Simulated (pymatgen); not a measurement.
# Powder pattern of BaNi₂As₂

BaNi₂As₂ is tetragonal, space group I4/mmm (No. 139). This is a computed pattern, not a measured one: kinematic X-ray intensities for Cu Kα₁ radiation (1.5406 Å) from 0° to 90°, with B factors of 0.7 to 0.8 Å² and neutral spherical atoms. Lines under 0.5 % of the strongest are left out.

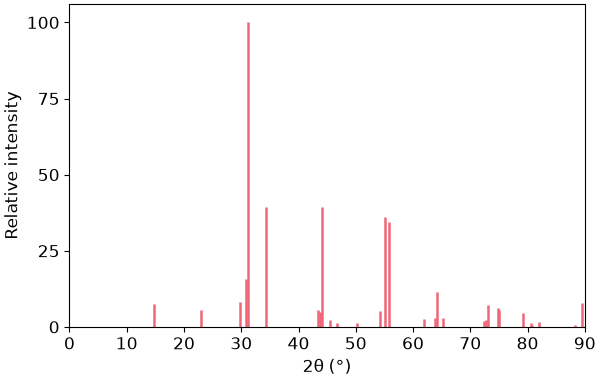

**How many lines reach a fifth of the strongest?** Five: at 31.2°, 34.3°, 44.1°, 55.0° and 55.9°.

**Where would the line at 44.09° stand with Cr Kα radiation (2.291 Å)?** The spacing stays at 2.052 Å, so sin θ = 2.291 / (2 × 2.052) = 0.5582 and 2θ = 67.9°.

**(200) stands at 44.09° and (004) at 29.84°. What are a and c of this tetragonal cell?** (200) gives a = d√(h² + k²) = 2.052 × 2.000 = 4.10 Å; (004) gives c = 4d = 4 × 2.992 = 11.97 Å.

**What d belongs to the highest line, at 2θ = 31.24°?** d = λ / (2 sin θ) = 1.5406 / (2 × sin 15.620°) = 2.861 Å; the planes are (103).

Cost of the run (pymatgen, X-ray powder pattern, BaNi2As2): 1.2 s of wall time on 1 thread of Arm Neoverse V2, shared host.
